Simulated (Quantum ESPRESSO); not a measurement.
# Collinear magnetic orders of FePt3 (Isoferroplatinum) with Quantum ESPRESSO

Wanted: the moments of FePt3 (Isoferroplatinum) and the energy of each order that was tried.

Calculated with Quantum ESPRESSO 7.5; PBE; plane waves with GBRV 1.5 PBE potentials, no spin-orbit coupling.

## 1. Set-up

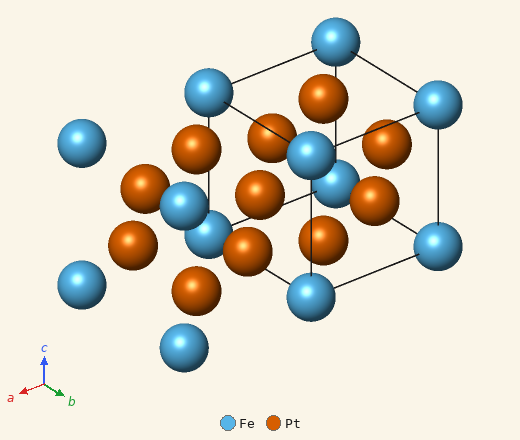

The cell as given, from a free direction (iron blue, platinum orange). 2×1×1 cells are drawn. Some periodic images of atoms are drawn too.

The cell comes from the Crystallography Open Database.

## 2. Run 1, typed as ferro +

The signs are those of the starting moments on the seeded atoms, the atoms that are given a moment.

Contents of pw.in:

```
&CONTROL
  calculation = 'scf'
  prefix = 'pwscf'
  outdir = './tmp'
  pseudo_dir = './pseudo'
  disk_io = 'nowf'
  tprnfor = .true.
  tstress = .true.
/
&SYSTEM
  ibrav = 0
  celldm(1) = 8
  nat = 4
  ntyp = 2
  ecutwfc = 40
  ecutrho = 280
  nbnd = 43
  occupations = 'smearing'
  smearing = 'fd'
  degauss = 0.00367493
  nspin = 2
  starting_magnetization(1) = 0.175
  starting_magnetization(2) = 0
/
&ELECTRONS
  conv_thr = 8d-09
  electron_maxstep = 150
  mixing_beta = 0.3
/
ATOMIC_SPECIES
Fe     55.8450 fe_pbe_v1.5.uspp.F.UPF
Pt    195.0840 pt_pbe_v1.4.uspp.F.UPF
CELL_PARAMETERS alat
   0.9127377181942    0.0000000000000    0.0000000000000
   0.0000000000000    0.9127377181942    0.0000000000000
   0.0000000000000    0.0000000000000    0.9127377181942
ATOMIC_POSITIONS crystal
Fe      0.0000000000    0.0000000000    0.0000000000
Pt      0.0000000000    0.5000000000    0.5000000000
Pt      0.5000000000    0.0000000000    0.5000000000
Pt      0.5000000000    0.5000000000    0.0000000000
K_POINTS automatic
8 8 8 0 0 0
```

Launch:

```bash
OMP_NUM_THREADS=1 mpirun -n 2 pw.x -nk 2 -in pw.in > pw.out
```

Output:

```text
Program PWSCF v.7.5 starts

     Message from routine setup:
     using ibrav=0 with symmetry is DISCOURAGED, use correct ibrav instead

     K-points division:     npool     =       2
     Subspace diagonalization in iterative solution of the eigenvalue problem:

     G-vector sticks info
     --------------------
     sticks:   dense  smooth     PW     G-vecs:    dense   smooth      PW
     Sum        1201     673    213                31031    13301    2325

     Using Slab Decomposition

     bravais-lattice index     =            0
     lattice parameter (alat)  =       8.0000  a.u.
     unit-cell volume          =     389.3211 (a.u.)^3
     number of atoms/cell      =            4
     number of atomic types    =            2
     number of electrons       =        64.00
     number of Kohn-Sham states=           43
     kinetic-energy cutoff     =      40.0000  Ry
     charge density cutoff     =     280.0000  Ry
     scf convergence threshold =      8.0E-09
     mixing beta               =       0.3000
     number of iterations used =            8  plain     mixing
     Exchange-correlation=  SLA  PW   PBX  PBC
                           (   1   4   3   4   0   0   0)

     celldm(1)=   8.000000  celldm(2)=   0.000000  celldm(3)=   0.000000
     celldm(4)=   0.000000  celldm(5)=   0.000000  celldm(6)=   0.000000

     crystal axes: (cart. coord. in units of alat)
               a(1) = (   0.912738   0.000000   0.000000 )
               a(2) = (   0.000000   0.912738   0.000000 )
               a(3) = (   0.000000   0.000000   0.912738 )

     reciprocal axes: (cart. coord. in units 2 pi/alat)
               b(1) = (  1.095605  0.000000  0.000000 )
               b(2) = (  0.000000  1.095605  0.000000 )
               b(3) = (  0.000000  0.000000  1.095605 )

     PseudoPot. # 1 for Fe read from file:
     fe_pbe_v1.5.uspp.F.UPF
     Pseudo is Ultrasoft + core correction, Zval = 16.0
     Generated by new atomic code, or converted to UPF format
     Using radial grid of  861 points,  6 beta functions with:
                l(1) =   0
                l(2) =   0
                l(3) =   1
                l(4) =   1
                l(5) =   2
                l(6) =   2
     Q(r) pseudized with  8 coefficients,  rinner =    1.000   1.000   1.000
                                                       1.000   1.000

     PseudoPot. # 2 for Pt read from file:
     pt_pbe_v1.4.uspp.F.UPF
     Pseudo is Ultrasoft + core correction, Zval = 16.0
     Generated by new atomic code, or converted to UPF format
     Using radial grid of  985 points,  6 beta functions with:
                l(1) =   0
                l(2) =   0
                l(3) =   1
                l(4) =   1
                l(5) =   2
                l(6) =   2
     Q(r) pseudized with  8 coefficients,  rinner =    1.300   1.300   1.300
                                                       1.300   1.300

     atomic species   valence    mass     pseudopotential
     Fe               16.00    55.84500     Fe( 1.00)
     Pt               16.00   195.08400     Pt( 1.00)

     Starting magnetic structure
     atomic species   magnetization
     Fe              0.175
     Pt              0.000

     48 Sym. Ops., with inversion, found

   Cartesian axes

     site n.     atom                  positions (alat units)
         1        Fe     tau(   1) = (   0.0000000   0.0000000   0.0000000  )
         2        Pt     tau(   2) = (   0.0000000   0.4563689   0.4563689  )
         3        Pt     tau(   3) = (   0.4563689   0.0000000   0.4563689  )
         4        Pt     tau(   4) = (   0.4563689   0.4563689   0.0000000  )

     number of k points=    35  Fermi-Dirac smearing, width (Ry)=  0.0037
                       cart. coord. in units 2pi/alat
        k(    1) = (   0.0000000   0.0000000   0.0000000), wk =   0.0019531
        k(    2) = (   0.0000000   0.0000000   0.1369506), wk =   0.0117188
        k(    3) = (   0.0000000   0.0000000   0.2739012), wk =   0.0117188
        k(    4) = (   0.0000000   0.0000000   0.4108519), wk =   0.0117188
        k(    5) = (   0.0000000   0.0000000  -0.5478025), wk =   0.0058594
        [... 30 further k-points ...]

     Dense  grid:    31031 G-vectors     FFT dimensions: (  40,  40,  40)

     Smooth grid:    13301 G-vectors     FFT dimensions: (  30,  30,  30)

     Check: negative core charge=   -0.000014
     Generating pointlists ...
     new r_m :   0.2662 (alat units)  2.1298 (a.u.) for type    1
     new r_m :   0.2662 (alat units)  2.1298 (a.u.) for type    2

     Initial potential from superposition of free atoms

     starting charge      61.5000, renormalised to      64.0000

     negative rho (up, down):  2.784E-01 2.785E-01
     Starting wfcs are   49 randomized atomic wfcs

     Self-consistent Calculation

     iteration #  1     ecut=    40.00 Ry     beta= 0.30
     Davidson diagonalization with overlap
     ethr =  1.00E-02,  avg # of iterations =  3.3

     negative rho (up, down):  2.617E-01 2.613E-01

     total energy              =    -878.15219331 Ry
     estimated scf accuracy    <      14.31483398 Ry

     total magnetization       =     0.82 Bohr mag/cell
     absolute magnetization    =     0.86 Bohr mag/cell

     iteration #  2     ecut=    40.00 Ry     beta= 0.30
     Davidson diagonalization with overlap
     ethr =  1.00E-02,  avg # of iterations =  2.3

     negative rho (up, down):  2.619E-01 2.615E-01

     total energy              =    -881.05247746 Ry
     estimated scf accuracy    <      31.87819841 Ry

     total magnetization       =     0.09 Bohr mag/cell
     absolute magnetization    =     0.13 Bohr mag/cell

     iteration #  3     ecut=    40.00 Ry     beta= 0.30
     Davidson diagonalization with overlap
     ethr =  1.00E-02,  avg # of iterations =  2.6

     negative rho (up, down):  2.586E-01 2.559E-01

     total energy              =    -882.11970719 Ry
     estimated scf accuracy    <       1.37264628 Ry

     total magnetization       =     3.83 Bohr mag/cell
     absolute magnetization    =     3.86 Bohr mag/cell

     [... further iterations left out ...]

     iteration # 15     ecut=    40.00 Ry     beta= 0.30
     Davidson diagonalization with overlap
     ethr =  1.29E-07,  avg # of iterations =  1.0

     negative rho (up, down):  2.575E-01 2.480E-01

     total energy              =    -882.48978339 Ry
     estimated scf accuracy    <       0.00000392 Ry

     total magnetization       =     4.27 Bohr mag/cell
     absolute magnetization    =     4.48 Bohr mag/cell

     iteration # 16     ecut=    40.00 Ry     beta= 0.30
     Davidson diagonalization with overlap
     ethr =  6.12E-09,  avg # of iterations =  1.6

     negative rho (up, down):  2.575E-01 2.480E-01

     total energy              =    -882.48978392 Ry
     estimated scf accuracy    <       0.00000013 Ry

     total magnetization       =     4.27 Bohr mag/cell
     absolute magnetization    =     4.48 Bohr mag/cell

     iteration # 17     ecut=    40.00 Ry     beta= 0.30
     Davidson diagonalization with overlap
     ethr =  2.06E-10,  avg # of iterations =  3.2

     negative rho (up, down):  2.575E-01 2.480E-01

     total energy              =    -882.48978397 Ry
     estimated scf accuracy    <          8.3E-09 Ry

     total magnetization       =     4.27 Bohr mag/cell
     absolute magnetization    =     4.48 Bohr mag/cell

     iteration # 18     ecut=    40.00 Ry     beta= 0.30
     Davidson diagonalization with overlap
     ethr =  1.29E-11,  avg # of iterations =  3.2

     negative rho (up, down):  2.575E-01 2.480E-01

     Magnetic moment per site  (integrated on atomic sphere of radius R)
     atom   1 (R=0.266)  charge= 14.7465  magn=  3.2779
     atom   2 (R=0.266)  charge= 13.9787  magn=  0.3526
     atom   3 (R=0.266)  charge= 13.9787  magn=  0.3526
     atom   4 (R=0.266)  charge= 13.9787  magn=  0.3526

     End of self-consistent calculation

     [... lines left out ...]
     the Fermi energy is    21.6291 ev

!    total energy              =    -882.48978399 Ry
     estimated scf accuracy    <          4.9E-10 Ry
     smearing contrib. (-TS)   =      -0.00279938 Ry
     internal energy E=F+TS    =    -882.48698460 Ry

     The total energy is F=E-TS. E is the sum of the following terms:
     one-electron contribution =    -184.21944974 Ry
     hartree contribution      =     144.81805968 Ry
     xc contribution           =    -200.11627948 Ry
     ewald contribution        =    -642.96931505 Ry

     total magnetization       =     4.27 Bohr mag/cell
     absolute magnetization    =     4.48 Bohr mag/cell

     convergence has been achieved in  18 iterations

     negative rho (up, down):  2.575E-01 2.480E-01

     Forces acting on atoms (cartesian axes, Ry/au):

     atom    1 type  1   force =     0.00000000    0.00000000    0.00000000
     atom    2 type  2   force =     0.00000000    0.00000000    0.00000000
     atom    3 type  2   force =     0.00000000    0.00000000    0.00000000
     atom    4 type  2   force =     0.00000000    0.00000000    0.00000000

     Total force =     0.000000     Total SCF correction =     0.000000

     Computing stress (Cartesian axis) and pressure

     negative rho (up, down):  2.575E-01 2.480E-01
          total   stress  (Ry/bohr**3)                   (kbar)     P=       79.01
   0.00053707   0.00000000   0.00000000           79.01        0.00        0.00
   0.00000000   0.00053707   0.00000000            0.00       79.01        0.00
   0.00000000   0.00000000   0.00053707            0.00        0.00       79.01

=------------------------------------------------------------------------------=
   JOB DONE.
=------------------------------------------------------------------------------=
```

Wall time 60 s (2 MPI ranks of Arm Neoverse V2, shared host); peak memory 0.3 GiB.

Spin moment in the atom's sphere by atom:

```tsv
atom	spin moment in the atom's sphere (μB)
Fe1	3.28
Pt2	0.35
Pt3	0.35
Pt4	0.35
```

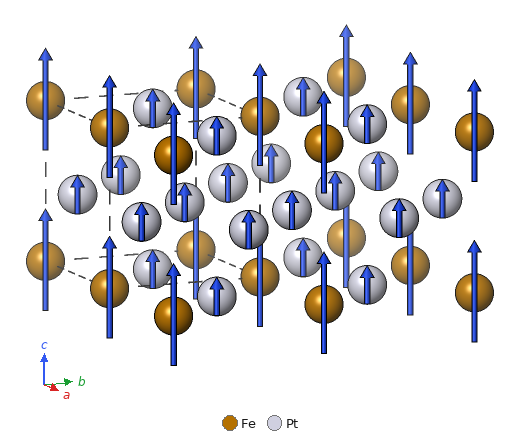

Spin moment in the atom's sphere as arrows, the longest 3.28 μB. Up and down stand for the sign. Arrows give size and sign along the axis of quantisation, drawn up and down the page. Each arrow also spans its atom, so small moments look longer than they are. 2×2×1 cells are drawn. Some periodic images of atoms are drawn too.

Numbers from this step:

| Quantity | Value |
| --- | --- |
| smearing term TS | 0.03809 eV |
| pressure | 7.901 GPa |
| magnetization | 4.275 μB |
| absolute magnetization | 4.48 μB |
| final state | ferromagnetic |

(Part 1 of 3 ends here.)

[Logs and program files are shortened in this print: banners, set-up blocks, solver, clock and traceback lines can be left out without a mark of their own.]

[Logs are printed without paths, hosts, clocks, repeated set-up lines and the standing remarks that a program may print on its own settings, such as how far it seeks lower states.]

[Hosts, paths, dates, database ids (printed as entryN), source tags and the programs' standing remarks are cut or masked in the printed files.]

[Where a cell is said to come from a database of computed structures, the database is the Materials Project.]
